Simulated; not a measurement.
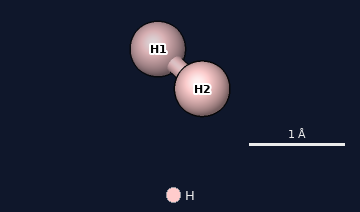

Fig. 1: The starting structure (ball-and-stick view, seen at an oblique angle; atoms are numbered from 1 in the order of the input). Bond lengths as drawn: H–H 0.75 Å.

# H2: geometry relaxation

The run: geometry relaxation of H2. Method and program: RKS PBE0-D4/def2-TZVP.

Figures and captions count atoms from 1; the log counts them from 0 in places.

**The input**
```yaml
crystal:
  periodic: [false, false, false]
  atoms:
    - {symbol: H, position_ang: [0.481928, 0.209005, -3.559798]}
    - {symbol: H, position_ang: [0.845348, -0.440154, -3.492534]}
basis:
  gaussian: {orbitals: def2-TZVP}
hamiltonian: {xc: pbe0, dispersion: d4}
relax: {f_tol: 0.005, max_steps: 200}
```

Machine: 4 threads of Arm Neoverse V2, 23 GiB of memory available, shared host.

Launched with:
```bash
dft run in.yaml --threads 4 --pin off --events-out ev --progress --plain --max-ram 9574MiB
```

**What the program printed**
```
Functional definition: PBE0
  name "PBE0"
  cite "Adamo & Barone, J. Chem. Phys. 110, 6158 (1999) doi:10.1063/1.478522"
  cite "Perdew, Burke & Ernzerhof, Phys. Rev. Lett. 77, 3865 (1996) doi:10.1103/PhysRevLett.77.3865"
  parent pbe
  parameter a = 0.25
  parameter kappa = 0.804
  parameter beta = 0.06672455060314922
  exchange = (1 - a)*pbe_x(kappa = kappa, mu = beta*pi^2/3) + a*exact_x
  correlation = pbe_c(beta = beta)
88 factors; their error is unknown
mean field evaluation 1: about -31.7045 eV, gradient 5.0e0 eV
mean field evaluation 2: about -31.7888 eV, gradient 7.3e-1 eV
mean field evaluation 4: about -31.7886 eV, gradient 6.0e-2 eV
mean field evaluation 8: about -31.7886 eV, gradient 1.7e-5 eV
mean field -31.78863847 eV, -1.1682109166 hartree, gradient 1.7e-5 eV, S^2 0.000000; 0 other end points of the search recorded, 0 dependent functions left out
the calculation of the forces begins
reference -31.78865434 eV, -1.1682114997 hartree; 1, 1 occupied and 11, 11 virtual orbitals, 88 factors
relax step   1: F+E_penalty+E_count = -31.79024530 eV  Δ(F+E_penalty+E_count) = +0.000e0 eV  max|allowed force component| = 2.758e-2 eV/Å  Δτ_max = 0.0000 Å  (15 SCF iters, accepted)
these checks for a lower state are left out or cut short: starts, cluster_reference, orbital_swaps, neighbouring_geometries, increment
88 factors; their error is unknown
mean field -31.78865274 eV, -1.1682114412 hartree, gradient 6.2e-5 eV, S^2 0.000000; 0 other end points of the search recorded, 0 dependent functions left out
the calculation of the forces begins
reference -31.78866861 eV, -1.1682120241 hartree; 1, 1 occupied and 11, 11 virtual orbitals, 88 factors
relax step   2: F+E_penalty+E_count = -31.79025929 eV  Δ(F+E_penalty+E_count) = -1.399e-5 eV  max|allowed force component| = 6.877e-4 eV/Å  Δτ_max = 0.0004 Å  (12 SCF iters, accepted)
88 factors; their error is unknown
mean field evaluation 16: about -31.7887 eV, gradient 6.2e-5 eV
mean field -31.78865274 eV, -1.1682114412 hartree, gradient 6.2e-5 eV, S^2 0.000000; 1 other end points of the search recorded, 0 dependent functions left out
the calculation of the forces begins
reference -31.78866861 eV, -1.1682120241 hartree; 1, 1 occupied and 11, 11 virtual orbitals, 88 factors
Total energy: -31.79027515 eV, -1.1682710636 hartree
Atom 0 at     0.482137     0.208632    -3.559759 Å, force     0.000385    -0.000688     0.000071 eV/Å
Atom 1 at     0.845139    -0.439781    -3.492573 Å, force    -0.000385     0.000688    -0.000071 eV/Å
Dipole moment:    -0.000000     0.000000    -0.000000 e Å
```

**Trajectory as extended XYZ (Å, eV, eV/Å), 2 frames, from step=1 to step=2**
```
2
Properties=species:S:1:pos:R:3:forces:R:3 step=1 energy=-31.79024
H     0.4819    0.2090   -3.5598    0.0154  -0.0276   0.0029
H     0.8453   -0.4402   -3.4925   -0.0154   0.0276  -0.0029
2
Properties=species:S:1:pos:R:3:forces:R:3 step=2 energy=-31.79026
H     0.4821    0.2086   -3.5598    0.0004  -0.0007   0.0001
H     0.8451   -0.4398   -3.4926   -0.0004   0.0007  -0.0001
```

**Results in brief**

| quantity | value |
| --- | --- |
| outcome | converged |
| total energy | −31.7903 eV |
| mean-field energy | −31.7887 eV |
| dispersion energy | −0.0016 eV |
| SCF solution under orbital rotations | stable |
| largest force (length of the vector) at the end | 0.001 eV/Å |
| dipole moment | 0.00 D |
| peak memory | 0.48 GiB |

Timing: the PBE0-D4/def2-TZVP relaxation behind this (2 atoms in its input) needed 0.1 s of wall time on 4 threads of Arm Neoverse V2. The machine was shared, and the program was a development build.
